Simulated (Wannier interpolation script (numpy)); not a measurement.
# Spin Hall conductivity of TiOs by two programs

TiOs in the cubic space group Pm3̄m, a = 3.080 Å. The same cell went through two programs with PBE and spin–orbit coupling: the unnamed code with PAW potentials and a cutoff of 420 eV, Quantum ESPRESSO with norm-conserving potentials and 966 eV. Both sets of Wannier functions (5 × 5 × 5 k-points) were summed by one script, so the plot compares the states and their Wannier functions, not the sum. σ^z_xy is the flow along x of spin along z, driven by a field along y. Values are in (ħ/e) S/cm and double in the other common unit, ħ/2e.

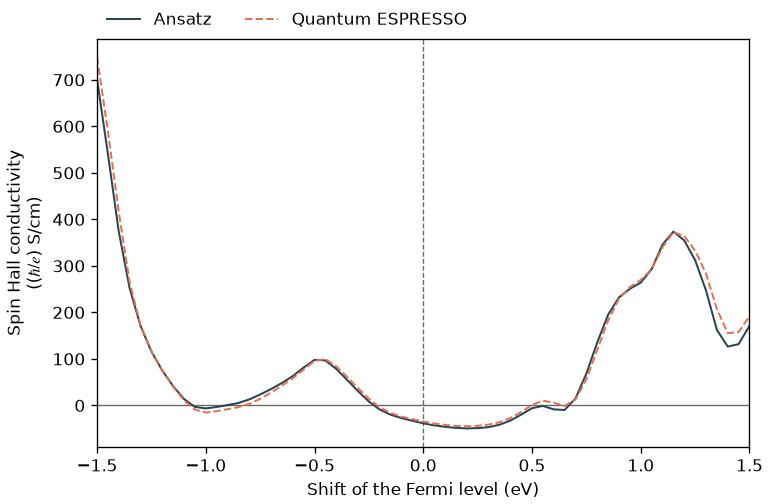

At the Fermi level the spin Hall conductivity σ^z_xy is −38 with the unnamed code and −35 (ħ/e) S/cm with Quantum ESPRESSO. Over the range shown the curves lie at most 49 (ħ/e) S/cm apart, at −1.45 eV, or 7 % of the largest value. The sum holds the intrinsic contribution only, without scattering.

Unless a measurement is named, the values are calculated.

Measured cost of this study's runs, whether or not they are used above (PBE, spin-orbit, TiOs, 2 atoms), on shared hosts:

| program | run | k-mesh | cutoff | hardware | wall time |
| --- | --- | --- | --- | --- | --- |
| Wannier interpolation script | sums over meshes up to 80×80×80 | 5×5×5 | 420 eV | 2 threads of Arm Neoverse V2 | 73 s |
| Quantum ESPRESSO's pw.x | SCF | 7×7×7 | 966 eV | 2 MPI ranks of Arm Neoverse V2 | 24 s |
| Quantum ESPRESSO's pw.x | states at fixed density | 5×5×5 | 966 eV | 2 MPI ranks of Arm Neoverse V2 | 3.5 min |
| Wannier interpolation script | sums over meshes up to 80×80×80 | 5×5×5 | 966 eV | 2 threads of Arm Neoverse V2 | 62 s |

Each time is that of one step. Some steps read the files of earlier runs, which need not all be listed here.
